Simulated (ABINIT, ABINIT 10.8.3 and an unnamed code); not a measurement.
# BN (Qingsongite): one GW calculation in two programs

Wanted: a cross-check of GW on BN (Qingsongite) between programs and kinds of potentials.

Program: ABINIT 10.8.3 and the unnamed code. Level of theory: PBE and many-body steps on it, plane waves. Results are calculated unless marked as measured.

### Step 1. Starting point

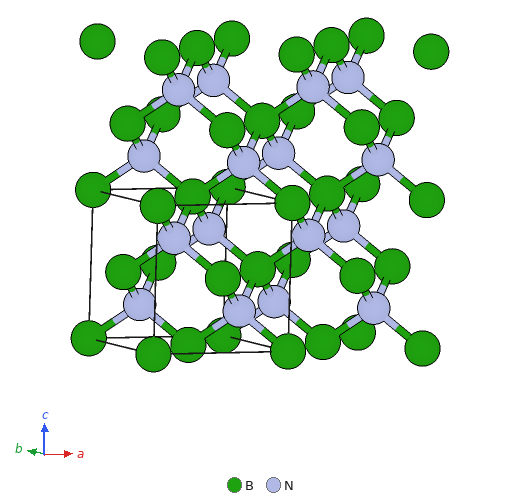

Start, viewed slightly off an axis; boron green, nitrogen light blue. 2×1×2 cells are drawn. This picture shows the conventional cell, with its axes. Bonds to atoms that aren't drawn are left out. Some periodic images of atoms are drawn too.

The cell and positions come from the Crystallography Open Database and are kept as given unless a step says otherwise.

### Step 2. Empty states on the mesh, 8×8×8 mesh, 226 bands

This step: ABINIT 10.8.3; DFT, PBE, plane waves, norm-conserving pseudopotentials.

The sums over transitions need many empty states on a uniform mesh; this step solves for them.

Contents of run.abi:

```
acell 3*1.0 Angstrom
rprim 
  -0.000000000000 1.807500000000 1.807500000000
  1.807500000000 0.000000000000 1.807500000000
  1.807500000000 1.807500000000 -0.000000000000
ntypat 2
znucl 5 7
natom 2
typat 1 2
xred 
  0.000000000000 0.000000000000 0.000000000000
  0.250000000000 0.250000000000 0.250000000000
pp_dirpath "pseudos"
pseudos "B.upf, N.upf"
ecut 36
ngkpt 8 8 8
nshiftk 1
shiftk 0 0 0
kptopt 1
chksymbreak 0
irdden 1
istwfk *1
nband 226
prtvol 0
optdriver 6
gwr_task "HDIAGO"
paral_kgb 0
occopt 1
indata_prefix "in"
outdata_prefix "out"
tmpdata_prefix "tmp"
```

Launch:

```console
$ OMP_NUM_THREADS=1 mpirun -n 4 abinit run.abi > log
```

The log of the run:

```text
.Version 10.8.3 of ABINIT. v10.8.2 released Aug 2026.

 Symmetries : space group F-4 3 m (#216); Bravais cF (face-center cubic)
[... echo of the input left out ...]
== DATASET  1 ==================================================================
-   mpi_nproc: 4, omp_nthreads: 1 (-1 if OMP is not activated)

--- !DatasetInfo
iteration_state: {dtset: 1, }
dimensions: {natom: 2, nkpt: 29, mband: 226, nsppol: 1, nspinor: 1, nspden: 1, mpw: 869, }
cutoff_energies: {ecut:  36.0, pawecutdg:  -1.0, }
[...]
Indirect band gap semiconductor
 Fundamental gap:     4.535 (eV)
   VBM:     8.220 (eV) at k: [ 0.0000E+00,  0.0000E+00,  0.0000E+00]
   CBM:    12.755 (eV) at k: [ 5.0000E-01,  5.0000E-01,  0.0000E+00]
 Direct gap:         8.878 (eV) at k: [ 0.0000E+00,  0.0000E+00,  0.0000E+00]

== END DATASET(S) ==============================================================
================================================================================

 -outvars: echo values of variables after computation  --------
           etotal      0.0000000000E+00
            nband         226
             nkpt          29
          spgroup         216
 [... the other variables as echoed above ...]

 Calculation completed.
```

Elapsed: 7.7 s, on 4 MPI ranks of Arm Neoverse V2, shared host; peak memory 0.35 GiB; 30 s of CPU time.

This step gave:

```
gap                                                           : 4.535 eV
k of the valence top                                          : 0, 0, 0
k of the conduction bottom                                    : 0.5, 0.5, 0
least direct gap                                              : 8.878 eV
k points computed                                             : 29
lowest point of the top converged band, above the valence top : 374.1121 eV
```

On this mesh the gap is 4.535 eV.

The density comes from a self-consistent run that is not shown.

### Step 3. Screening, 8×8×8 mesh, 91 bands, screening to 283 eV

The RPA dielectric matrix is built and inverted for each q.

This step: RPA screening on PBE, plane waves, norm-conserving pseudopotentials.

Edit run.abi of step 2 so:

```diff
@@ -20,10 +20,11 @@
 chksymbreak 0
-irdden 1
 istwfk *1
-nband 226
-prtvol 0
-optdriver 6
-gwr_task "HDIAGO"
-paral_kgb 0
 occopt 1
+irdwfk 1
+optdriver 3
+nband 91
+ecuteps 10.4
+inclvkb 2
+awtr 1
+symchi 1
 indata_prefix "in"
```

The log of the run:

```text
.Version 10.8.3 of ABINIT. v10.8.2 released Aug 2026.

 Symmetries : space group F-4 3 m (#216); Bravais cF (face-center cubic)
[... echo of the input left out ...]
== DATASET  1 ==================================================================
-   mpi_nproc: 4, omp_nthreads: 1 (-1 if OMP is not activated)

--- !DatasetInfo
iteration_state: {dtset: 1, }
dimensions: {natom: 2, nkpt: 29, mband: 91, nsppol: 1, nspinor: 1, nspden: 1, mpw: 869, }
cutoff_energies: {ecut:  36.0, pawecutdg:  -1.0, }
electrons: {nelect:   8.00000000E+00, charge:   0.00000000E+00, occopt:   1.00000000E+00, tsmear:   1.00000000E-02, }

 SCREENING: Calculation of the susceptibility and dielectric matrices

 Based on a program developped by R.W. Godby, V. Olevano, G. Onida, and L. Reining.
 Incorporated in ABINIT by V. Olevano, G.-M. Rignanese, and M. Torrent.
.Using double precision arithmetic ; gwpc =  8

[... cell and pseudopotentials left out ...]
--------------------------------------------------------------------------------

 ==== K-mesh for the wavefunctions ====
 Number of points in the irreducible wedge :    29
[... list of points left out ...]
 Together with 24 symmetry operations and time-reversal symmetry
 yields   512 points in the full Brillouin Zone.

 ==== Q-mesh for the screening function ====
 Number of points in the irreducible wedge :    29
[... list of points left out ...]
 Together with 24 symmetry operations and time-reversal symmetry
 yields   512 points in the full Brillouin Zone.

 setmesh: FFT mesh size selected  =    20x   20x   20
          total number of points  =         8000

 vcoul_init : cutoff-mode = AUXILIARY_FUNCTION
 q-points for optical limit:   1
     1)      0.000010    0.000020    0.000030

- screening: taking advantage of time-reversal symmetry
- Maximum band index for partially occupied states nbvw = 4
- Remaining bands to be divided among processors   nbcw = 87
- Number of bands treated by each node ~21

 Number of electrons calculated from density =    8.0000; Expected =    8.0000
 average of density, n =  0.100376
 r_s =    1.3348
 omega_plasma =   30.5612 [eV]

 calculating chi0 at frequencies [eV] :
  1    0.000000E+00    0.000000E+00
  2    0.000000E+00    3.056116E+01

--------------------------------------------------------------------------------
  q-point number  1        q = ( 0.000000, 0.000000, 0.000000) [r.l.u.]
--------------------------------------------------------------------------------
[... chi0 elements left out ...]
 For q-point:  0.000010 0.000020 0.000030
  dielectric constant =   4.3104
  dielectric constant without local fields =   4.6610

  Average fulfillment of the sum rule on Im[epsilon] for q-point    1 :     92.08  [%]
[... wings left out ...]
  q-point number  2        q = ( 0.125000, 0.000000, 0.000000) [r.l.u.]
--------------------------------------------------------------------------------
[... chi0 elements left out ...]
  Average fulfillment of the sum rule on Im[epsilon] for q-point    2 :     99.05  [%]

 [... 27 further q-points ...]
```

Run time: 60 s. Hardware: 4 MPI ranks; peak memory 0.77 GiB.

This step gave:

```yaml
eps_infinity_with_local_fields_on_this_mesh_along_the_program_s_q_direction: 4.310
the_same_without_local_fields: 4.661
plasma_frequency: 30.56 eV
plane_waves_in_the_screening_matrix: 137
```

Local fields lower ε∞ by 8 %.

### Step 4. ABINIT, norm-conserving, Godby-Needs plasmon pole

The self-energy is evaluated for the states that the input lists, and the levels follow from it, in one-shot runs by the linearised quasiparticle equation.

This step: G0W0 on PBE, plane waves, norm-conserving pseudopotentials.

Edit run.abi of step 3 so:

```diff
@@ -23,8 +23,17 @@
 irdwfk 1
-optdriver 3
+optdriver 4
 nband 91
+gwcalctyp 0
+ecutsigx 36
+symsigma 1
+nkptgw 2
+kptgw 
+  0.0000000000 0.0000000000 0.0000000000
+  0.5000000000 0.5000000000 0.0000000000
+bdgw 
+  2 7
+  3 6
 ecuteps 10.4
-inclvkb 2
-awtr 1
-symchi 1
+irdscr 1
+ppmodel 1
 indata_prefix "in"
```

The log of the run:

```text
.Version 10.8.3 of ABINIT. v10.8.2 released Aug 2026.

 Symmetries : space group F-4 3 m (#216); Bravais cF (face-center cubic)
[... echo of the input left out ...]
== DATASET  1 ==================================================================
-   mpi_nproc: 4, omp_nthreads: 1 (-1 if OMP is not activated)

--- !DatasetInfo
iteration_state: {dtset: 1, }
dimensions: {natom: 2, nkpt: 29, mband: 91, nsppol: 1, nspinor: 1, nspden: 1, mpw: 869, }
cutoff_energies: {ecut:  36.0, pawecutdg:  -1.0, }
electrons: {nelect:   8.00000000E+00, charge:   0.00000000E+00, occopt:   1.00000000E+00, tsmear:   1.00000000E-02, }

 SIGMA: Calculation of the GW corrections

 Based on a program developped by R.W. Godby, V. Olevano, G. Onida, and L. Reining.
 Incorporated in ABINIT by V. Olevano, G.-M. Rignanese, and M. Torrent.
.Using double precision arithmetic ; gwpc =  8

[... cell and pseudopotentials left out ...]
--------------------------------------------------------------------------------

 ==== K-mesh for the wavefunctions ====
 Number of points in the irreducible wedge :    29
[... list of points left out ...]
 Together with 24 symmetry operations and time-reversal symmetry
 yields   512 points in the full Brillouin Zone.

 ==== Q-mesh for screening function ====
 Number of points in the irreducible wedge :    29
[... list of points left out ...]
 Together with 24 symmetry operations and time-reversal symmetry
 yields   512 points in the full Brillouin Zone.

 vcoul_init : cutoff-mode = AUXILIARY_FUNCTION
 q-points for optical limit:   1
     1)      0.000010    0.000020    0.000030
 setmesh: FFT mesh size selected  =    25x   25x   25
          total number of points  =        15625

 Number of electrons calculated from density =    8.0000; Expected =    8.0000
 average of density, n =  0.100376
 r_s =    1.3348
 omega_plasma =   30.5612 [eV]

 === KS Band Gaps ===
  >>>> For spin  1
   Minimum direct gap =   8.8782 [eV], located at k-point      :   0.0000  0.0000  0.0000
   Fundamental gap    =   4.5349 [eV], Top of valence bands at :   0.0000  0.0000  0.0000
                                       Bottom of conduction at :   0.5000  0.5000  0.0000
 SIGMA fundamental parameters:
 PLASMON POLE MODEL  1
 number of plane-waves for SigmaX                  869
 number of plane-waves for SigmaC and W            137
 number of plane-waves for wavefunctions           869
 number of bands                                    91
 number of independent spin polarizations            1
 number of spinorial components                      1
 number of k-points in IBZ                          29
 number of q-points in IBZ                          29
 number of symmetry operations                      24
 number of k-points in BZ                          512
 number of q-points in BZ                          512
 number of frequencies for dSigma/dE                 9
 frequency step for dSigma/dE [eV]                0.25
 number of omega for Sigma on real axis              0
 max omega for Sigma on real axis  [eV]           0.00
 zcut for avoiding poles [eV]                     0.10

 EPSILON^-1 parameters (SCR file):
 dimension of the eps^-1 matrix on file            137
 dimension of the eps^-1 matrix used               137
 number of plane-waves for wavefunctions           869
 number of bands                                    91
 number of q-points in IBZ                          29
 number of frequencies                               2
 number of real frequencies                          1
 number of imag frequencies                          1

 matrix elements of self-energy operator (all in [eV])

 Perturbative Calculation

--- !SelfEnergy_ee
iteration_state: {dtset: 1, }
kpoint     : [   0.000,    0.000,    0.000, ]
spin       : 1
KS_gap     :    8.878
QP_gap     :   10.963
Delta_QP_KS:    2.085
data: !SigmaeeData |
     Band     E0 <VxcDFT>   SigX SigC(E0)      Z dSigC/dE  Sig(E)    E-E0       E
        2   8.220 -18.520 -22.080   2.414   0.827  -0.209 -19.467  -0.948   7.273
        3   8.220 -18.520 -22.080   2.414   0.827  -0.209 -19.467  -0.948   7.273
        4   8.220 -18.520 -22.080   2.414   0.827  -0.209 -19.467  -0.948   7.273
        5  17.099 -13.778  -7.152  -5.277   0.843  -0.187 -12.641   1.137  18.236
        6  17.099 -13.778  -7.152  -5.277   0.843  -0.187 -12.641   1.137  18.236
        7  17.099 -13.778  -7.152  -5.277   0.843  -0.187 -12.641   1.137  18.236

--- !SelfEnergy_ee
iteration_state: {dtset: 1, }
kpoint     : [   0.500,    0.500,    0.000, ]
spin       : 1
KS_gap     :    9.442
QP_gap     :   11.416
Delta_QP_KS:    1.974
data: !SigmaeeData |
     Band     E0 <VxcDFT>   SigX SigC(E0)      Z dSigC/dE  Sig(E)    E-E0       E
        3   3.313 -16.496 -21.657   3.435   0.815  -0.227 -17.903  -1.407   1.907
        4   3.313 -16.496 -21.657   3.435   0.815  -0.227 -17.903  -1.407   1.907
        5  12.755 -12.570  -7.394  -4.511   0.854  -0.171 -12.003   0.567  13.323
        6  17.562 -12.696  -6.779  -5.104   0.851  -0.176 -12.005   0.691  18.253

== END DATASET(S) ==============================================================
================================================================================

 -outvars: echo values of variables after computation  --------
           etotal      0.0000000000E+00
            nband          91
             nkpt          29
          spgroup         216
 [... the other variables as echoed above ...]

 Calculation completed.
```

Run time: 8.7 s. Hardware: 4 MPI ranks; peak memory 0.79 GiB; 35 s of CPU time.

This step gave:

```
G0W0 gap on the points computed              : 6.050 eV
starting gap on the mesh                     : 4.535 eV
k of the valence top                         : 0, 0, 0
k of the conduction bottom                   : 0.5, 0.5, 0
Z at the valence top                         : 0.827
Z at the conduction bottom                   : 0.854
least direct G0W0 gap on the computed points : 10.96 eV
```

The gap on the mesh goes from 4.53 eV to 6.05 eV, a correction of +1.52 eV.

### Step 5. Screening, 8×8×8 mesh, 91 bands, screening to 283 eV

This step: RPA screening on PBE, plane waves, norm-conserving pseudopotentials.

Edit run.abi of step 4 so:

```diff
@@ -23,17 +23,14 @@
 irdwfk 1
-optdriver 4
+optdriver 3
 nband 91
-gwcalctyp 0
-ecutsigx 36
-symsigma 1
-nkptgw 2
-kptgw 
-  0.0000000000 0.0000000000 0.0000000000
-  0.5000000000 0.5000000000 0.0000000000
-bdgw 
-  2 7
-  3 6
 ecuteps 10.4
-irdscr 1
-ppmodel 1
+inclvkb 2
+awtr 1
+symchi 1
+gwcalctyp 2
+nfreqre 16
+freqremax 40 eV
+nfreqim 8
+spmeth 1
+nomegasf 120
 indata_prefix "in"
```

The log of the run:

```text
.Version 10.8.3 of ABINIT. v10.8.2 released Aug 2026.

 Symmetries : space group F-4 3 m (#216); Bravais cF (face-center cubic)
[... echo of the input left out ...]
== DATASET  1 ==================================================================
-   mpi_nproc: 4, omp_nthreads: 1 (-1 if OMP is not activated)

--- !DatasetInfo
iteration_state: {dtset: 1, }
dimensions: {natom: 2, nkpt: 29, mband: 91, nsppol: 1, nspinor: 1, nspden: 1, mpw: 869, }
cutoff_energies: {ecut:  36.0, pawecutdg:  -1.0, }
electrons: {nelect:   8.00000000E+00, charge:   0.00000000E+00, occopt:   1.00000000E+00, tsmear:   1.00000000E-02, }

 SCREENING: Calculation of the susceptibility and dielectric matrices

 Based on a program developped by R.W. Godby, V. Olevano, G. Onida, and L. Reining.
 Incorporated in ABINIT by V. Olevano, G.-M. Rignanese, and M. Torrent.
.Using double precision arithmetic ; gwpc =  8

[... cell and pseudopotentials left out ...]
--------------------------------------------------------------------------------

 ==== K-mesh for the wavefunctions ====
 Number of points in the irreducible wedge :    29
[... list of points left out ...]
 Together with 24 symmetry operations and time-reversal symmetry
 yields   512 points in the full Brillouin Zone.

 ==== Q-mesh for the screening function ====
 Number of points in the irreducible wedge :    29
[... list of points left out ...]
 Together with 24 symmetry operations and time-reversal symmetry
 yields   512 points in the full Brillouin Zone.

 setmesh: FFT mesh size selected  =    20x   20x   20
          total number of points  =         8000

 vcoul_init : cutoff-mode = AUXILIARY_FUNCTION
 q-points for optical limit:   1
     1)      0.000010    0.000020    0.000030

- screening: taking advantage of time-reversal symmetry
- Maximum band index for partially occupied states nbvw = 4
- Remaining bands to be divided among processors   nbcw = 87
- Number of bands treated by each node ~21

 Number of electrons calculated from density =    8.0000; Expected =    8.0000
 average of density, n =  0.100376
 r_s =    1.3348
 omega_plasma =   30.5612 [eV]

 calculating chi0 at frequencies [eV] :
  1    0.000000E+00    0.000000E+00
  2    2.666667E+00    0.000000E+00
  3    5.333333E+00    0.000000E+00
[...]
23    0.000000E+00    7.783396E+01
 24    0.000000E+00    1.095911E+02

--------------------------------------------------------------------------------
  q-point number  1        q = ( 0.000000, 0.000000, 0.000000) [r.l.u.]
--------------------------------------------------------------------------------
[... chi0 elements left out ...]
  [... further frequencies ...]

 No. of calculated frequencies >  15, stop printing
 For q-point:  0.000010 0.000020 0.000030
  dielectric constant =   4.3374
  dielectric constant without local fields =   4.6924

  Average fulfillment of the sum rule on Im[epsilon] for q-point    1 :     92.08  [%]
[... wings left out ...]
  q-point number  2        q = ( 0.125000, 0.000000, 0.000000) [r.l.u.]
--------------------------------------------------------------------------------
[... chi0 elements left out ...]
  [... further frequencies ...]

 No. of calculated frequencies >  15, stop printing
  Average fulfillment of the sum rule on Im[epsilon] for q-point    2 :     99.05  [%]

 [... 27 further q-points ...]
```

It took 2.1 min on 4 MPI ranks; peak memory 0.86 GiB.

This step gave:

```
ε∞ with local fields, on this mesh, along the program's q direction : 4.337
the same without local fields                                       : 4.692
plasma frequency                                                    : 30.56 eV
plane waves in the screening matrix                                 : 137
```

(Part 1 of 2 ends here.)

[Paths, hosts, dates, memory and timing lines, banners, echoed tables and standing remarks are left out of the program output.]

[Logs are printed without paths, hosts, clocks, repeated set-up lines and the standing remarks that a program may print on its own settings, such as how far it seeks lower states.]

[Runs of the session that timed out or met a known fault of the program may be left out.]

[Hosts, paths, dates, database ids (printed as entryN), source tags and the programs' standing remarks are cut or masked in the printed files.]

[G0W0 gaps are taken among the corrected bands and points alone; a level outside them can change the order at an edge.]

[Where the unnamed code stands beside ABINIT at settings called matched, ABINIT's density can come from a denser mesh and the files from another edition; pairs whose starting gaps differed by over 0.03 eV were left out, so agreement reads better than it is.]
